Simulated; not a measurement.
# Counting the atoms in a cell of CoCu₂SnS₄

CoCu₂SnS₄ in the tetragonal space group I4̄2m; a = 5.360 Å and c = 10.537 Å. Cell and atoms were relaxed with PBE with D3(BJ) dispersion.

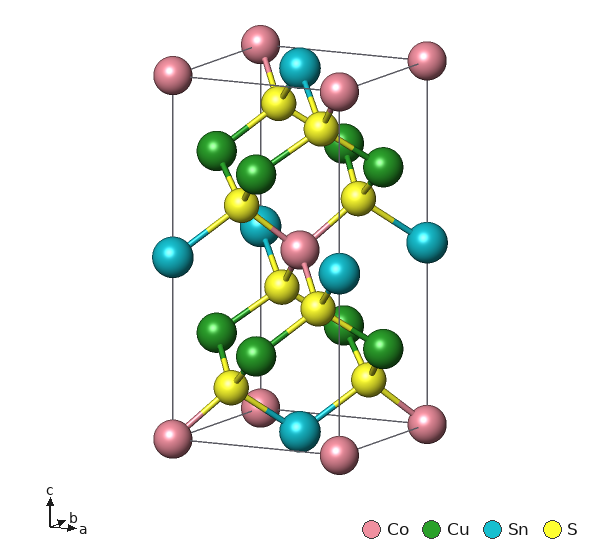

The picture shows more atoms than one cell owns: a corner is shared by eight cells, an edge by four and a face by two. That gives:

| element | place | drawn | share of each | atoms |
| --- | --- | --- | --- | --- |
| Co | at a corner | 8 | 1/8 | 1 |
| Co | inside | 1 | 1 | 1 |
| Cu | on a face | 8 | 1/2 | 4 |
| Sn | on an edge | 4 | 1/4 | 1 |
| Sn | on a face | 2 | 1/2 | 1 |
| S | inside | 8 | 1 | 8 |

So the cell holds 2 Co, 4 Cu, 2 Sn and 8 S, which is two formula units of CoCu₂SnS₄.

Its volume is 302.74 Å³ and the atoms in it weigh 865.95 u, so the density is 865.95 × 1.6605 / 302.74 = 4.75 g/cm³.

Measured cost: 1.9 min on 8 threads of Arm Neoverse V2, shared host (cell relaxation, PBE+D3(BJ), spin-polarised, CoCu2SnS4, 8 atoms, k-mesh 8×8×8, cutoff 420 eV).
